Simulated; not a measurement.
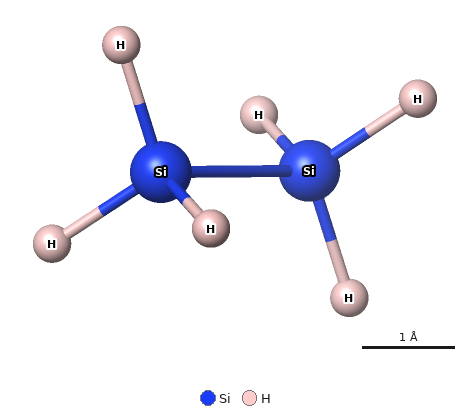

Figure 1. The input geometry (ball-and-stick view, seen at a tilt). Bond lengths as drawn: H–Si 1.49 Å and Si–Si 2.34 Å.

**Run report: Si₂H₆, single-point calculation**

System: Si₂H₆.
Method: RKS SPW92 (LDA)/def2-TZVPP.

The geometry comes from this level: PBE0-D4/def2-TZVP.

Input:
```yaml
crystal:
  periodic: [false, false, false]
  atoms:
    - {symbol: Si, position_ang: [-0.144182, -0.925535, -1.175349]}
    - {symbol: H, position_ang: [1.205973, -0.750271, -1.774809]}
    - {symbol: H, position_ang: [-0.756423, -2.160635, -1.734506]}
    - {symbol: H, position_ang: [-0.988628, 0.238456, -1.556127]}
    - {symbol: Si, position_ang: [0.016899, -1.082766, 1.152298]}
    - {symbol: H, position_ang: [-1.333887, -1.251350, 1.752268]}
    - {symbol: H, position_ang: [0.855991, -2.250520, 1.533450]}
    - {symbol: H, position_ang: [0.635102, 0.149735, 1.710636]}
basis:
  gaussian: {orbitals: def2-TZVPP}
hamiltonian: {xc: lda}
```

Machine: 4 threads of Intel Xeon @ 2.50GHz, 31 GiB of memory available, shared host.

Launch command:
```bash
dft run in.yaml --threads 4 --pin off --events-out ev --progress --plain --max-ram 9574MiB
```

What the program printed:
```
Functional definition: SPW92
  name "SPW92"
  cite "Dirac, Proc. Camb. Phil. Soc. 26, 376 (1930) doi:10.1017/S0305004100016108"
  cite "Slater, Phys. Rev. 81, 385 (1951) doi:10.1103/PhysRev.81.385"
  cite "Perdew & Wang, Phys. Rev. B 45, 13244 (1992) doi:10.1103/PhysRevB.45.13244"
  exchange = slater_x
  correlation = pw_c
930 factors; their error is unknown
mean field evaluation 1: about -15786.4778 eV, gradient 2.0e1 eV
mean field evaluation 2: about -15787.4702 eV, gradient 1.3e1 eV
mean field evaluation 4: about -15788.0692 eV, gradient 6.5e-1 eV
mean field evaluation 8: about -15788.0365 eV, gradient 4.6e-3 eV
mean field -15788.03649941 eV, -580.1996398379 hartree, gradient 1.4e-5 eV, S^2 0.000000; 0 other end points of the search recorded, 0 dependent functions left out
reference -15788.03654053 eV, -580.1996413491 hartree; 17, 17 occupied and 151, 151 virtual orbitals, 930 factors
Total energy: -15788.03654053 eV, -580.1996413491 hartree
```

Results in brief:

- outcome: converged
- total energy: −15788.0365 eV
- SCF solution under orbital rotations: stable
- peak memory: 0.51 GiB

The run behind this (8 atoms in its input) took 0.45 s on 4 threads of Intel Xeon Platinum 8175M. The machine was shared, and the program was a development build.
